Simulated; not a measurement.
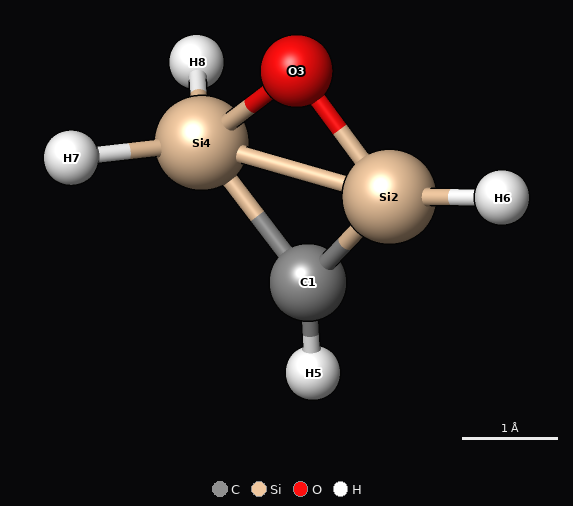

Fig. 1: The input geometry (ball-and-stick view, seen at a tilt; atoms are numbered from 1 in the order of the input). Bond lengths as drawn: C–H 1.08 Å, C–Si 1.70 to 1.85 Å, H–Si 1.48 to 1.49 Å, O–Si 1.65 to 1.72 Å and Si–Si 2.36 Å.

# Single-point calculation of CH4OSi2

The run: single-point calculation of CH4OSi2. Method and program: RKS PBE0-D4/def2-TZVPP.

The geometry is a minimum found at another level. The geometry comes from this level: PBE0-D4/def2-TZVP.

### The input
```yaml
crystal:
  periodic: [false, false, false]
  atoms:
    - {symbol: C, position_ang: [-0.552067, 0.747897, -0.633142]}
    - {symbol: Si, position_ang: [0.400801, 1.043532, 0.746082]}
    - {symbol: O, position_ang: [0.829377, -0.514780, 1.061092]}
    - {symbol: Si, position_ang: [-0.091334, -1.011046, -0.309596]}
    - {symbol: H, position_ang: [-1.140622, 1.287619, -1.354664]}
    - {symbol: H, position_ang: [0.909777, 2.100537, 1.645006]}
    - {symbol: H, position_ang: [0.798020, -1.700272, -1.278815]}
    - {symbol: H, position_ang: [-1.153942, -1.953496, 0.124027]}
basis:
  gaussian: {orbitals: def2-TZVPP}
hamiltonian: {xc: pbe0, dispersion: d4}
output: {orbitals: {seedname: orbitals}}
```

Launched with:
```bash
dft run in.yaml --threads 2 --pin off --events-out ev --progress --plain --max-ram 4352MiB
```

### The program's output
```
Functional definition: PBE0
  name "PBE0"
  cite "Adamo & Barone, J. Chem. Phys. 110, 6158 (1999) doi:10.1063/1.478522"
  cite "Perdew, Burke & Ernzerhof, Phys. Rev. Lett. 77, 3865 (1996) doi:10.1103/PhysRevLett.77.3865"
  parent pbe
  parameter a = 0.25
  parameter kappa = 0.804
  parameter beta = 0.06672455060314922
  exchange = (1 - a)*pbe_x(kappa = kappa, mu = beta*pi^2/3) + a*exact_x
  correlation = pbe_c(beta = beta)
1149 factors; their error is unknown
mean field evaluation 1: about -18884.8659 eV, gradient 7.3e1 eV
mean field evaluation 2: about -18858.2324 eV, gradient 1.2e2 eV
mean field evaluation 4: about -18895.8134 eV, gradient 1.2e1 eV
mean field evaluation 8: about -18896.1439 eV, gradient 1.2e-1 eV
mean field evaluation 16: about -18896.1819 eV, gradient 4.0e-5 eV
mean field -18896.18186367 eV, -694.4218751979 hartree, gradient 4.0e-5 eV, S^2 0.000000; 0 other end points of the search recorded, 0 dependent functions left out
reference -18896.18189450 eV, -694.4218763307 hartree; 23, 23 occupied and 179, 179 virtual orbitals, 1149 factors
Total energy: -18896.34184036 eV, -694.4277542325 hartree
```

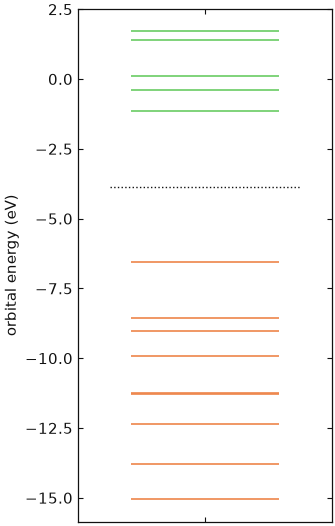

Fig. 2: Orbital energies near the frontier; the dotted line parts filled from empty levels, and levels within 0.02 eV of each other stand side by side. Highest filled −6.55 eV, lowest empty −1.15 eV, 5.40 eV apart.

### Summary

| quantity | value |
| --- | --- |
| outcome | converged |
| total energy | −18896.3418 eV |
| mean-field energy | −18896.1819 eV |
| dispersion energy | −0.1599 eV |
| SCF solution under orbital rotations | stable |
| HOMO | −6.55 eV |
| LUMO | −1.15 eV |
| hardware | 2 threads of Arm Neoverse V2, 23 GiB of memory available, shared host |
| wall time | 3.2 s (CPU time 6.1 s) |
| peak memory | 0.41 GiB |
